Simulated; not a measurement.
## Run report: H2Te, single-point calculation

The run: single-point calculation of H2Te. Method and program: RHF-CCSD(T), frozen core/def2-TZVPPD.

The input adds 5 ghost centres (basis functions without nuclei or electrons, not drawn) at the places of a partner molecule, so the energy is that in the basis of the pair. The geometry: rigid move from PBE0-D4/def2-TZVP.

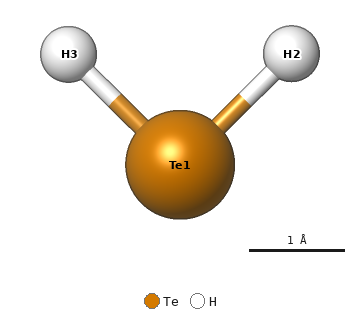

**Figure 1.** The structure as given in the input (ball-and-stick view, seen on its broad side; atoms are numbered from 1 in the order of the input).

**Input**
```yaml
crystal:
  periodic: [false, false, false]
  atoms:
    - {symbol: Te, position_ang: [-0.400245, 0.197007, 3.214102]}
    - {symbol: H, position_ang: [1.040909, -0.427850, 2.693078]}
    - {symbol: H, position_ang: [0.073507, 0.005165, 4.789740]}
basis:
  gaussian:
    orbitals: "def2-TZVPPD.json"
    ghost_atoms:
      - {symbol: C, position_ang: [-0.104467, 0.033032, -1.562969]}
      - {symbol: H, position_ang: [0.883922, -0.401914, -1.416857]}
      - {symbol: H, position_ang: [-0.856367, -0.608228, -1.102715]}
      - {symbol: H, position_ang: [-0.308606, 0.117517, -2.629794]}
      - {symbol: H, position_ang: [-0.136812, 1.024650, -1.111176]}
correlation: {method: ccsd_t}
```

Run on 4 threads of Arm Neoverse V2, 23 GiB of memory available, shared host.

Run as:
```bash
dft run in.yaml --threads 4 --pin off --events-out ev --progress --plain --max-ram 9574MiB
```

**Log**
```
Functional definition: HF
  name "HF"
  cite "Fock, Z. Phys. 61, 126 (1930) doi:10.1007/BF01340294"
  parent pbe
  exchange = exact_x
  correlation = 0
1287 factors; integrals over basis functions are off by at most 9.9e-4 eV
mean field evaluation 1: about -7296.3818 eV, gradient 8.5e0 eV
mean field evaluation 2: about -7296.3855 eV, gradient 8.5e0 eV
mean field evaluation 4: about -7296.8249 eV, gradient 1.7e0 eV
mean field evaluation 8: about -7296.8361 eV, gradient 5.6e-5 eV
mean field evaluation 16: about -7296.8349 eV, gradient 3.7e-1 eV
mean field -7296.83612254 eV, -268.1537815302 hartree, gradient 4.3e-6 eV, S^2 0.000000; 0 other end points of the search recorded, 0 dependent functions left out
4 core orbitals not correlated: weight in the atoms' cores, before any rotation towards them, 1.000 or more for the frozen orbitals, at most 0.000 for the correlated occupied ones
reference -7296.83612254 eV, -268.1537815302 hartree; 9, 9 occupied and 185, 185 virtual orbitals, 1287 factors
second order -13.05249342 eV of doubles, -0.00000000 eV of singles
cycle   1  -12.41881750 eV  change    6.3e-1 eV  update   7.2e-2
cycle   2  -12.74717226 eV  change   -3.3e-1 eV  update   2.0e-2
cycle   3  -12.76366332 eV  change   -1.6e-2 eV  update   8.7e-3
cycle   4  -12.75350418 eV  change    1.0e-2 eV  update   2.2e-3
cycle   5  -12.75510769 eV  change   -1.6e-3 eV  update   7.7e-4
cycle   6  -12.75515476 eV  change   -4.7e-5 eV  update   2.2e-4
cycle   7  -12.75501312 eV  change    1.4e-4 eV  update   6.2e-5
cycle   8  -12.75503990 eV  change   -2.7e-5 eV  update   2.1e-5
cycle   9  -12.75505824 eV  change   -1.8e-5 eV  update   7.2e-6
perturbative correction -0.27818181 eV, -0.0102229930 hartree
Total energy: -7309.86936260 eV, -268.6327442680 hartree
```

**Results in brief**

```json
{"quantity": "outcome", "value": "converged"}
{"quantity": "total energy", "value": "−7309.8694 eV"}
{"quantity": "mean-field energy", "value": "−7296.8361 eV"}
{"quantity": "CCSD correlation", "value": "−12.7551 eV"}
{"quantity": "(T) correction", "value": "−0.2782 eV"}
{"quantity": "T1 diagnostic", "value": "0.011"}
{"quantity": "SCF solution under orbital rotations", "value": "stable"}
{"quantity": "wall time", "value": "18 s (CPU time 69 s)"}
{"quantity": "peak memory", "value": "2.5 GiB"}
```
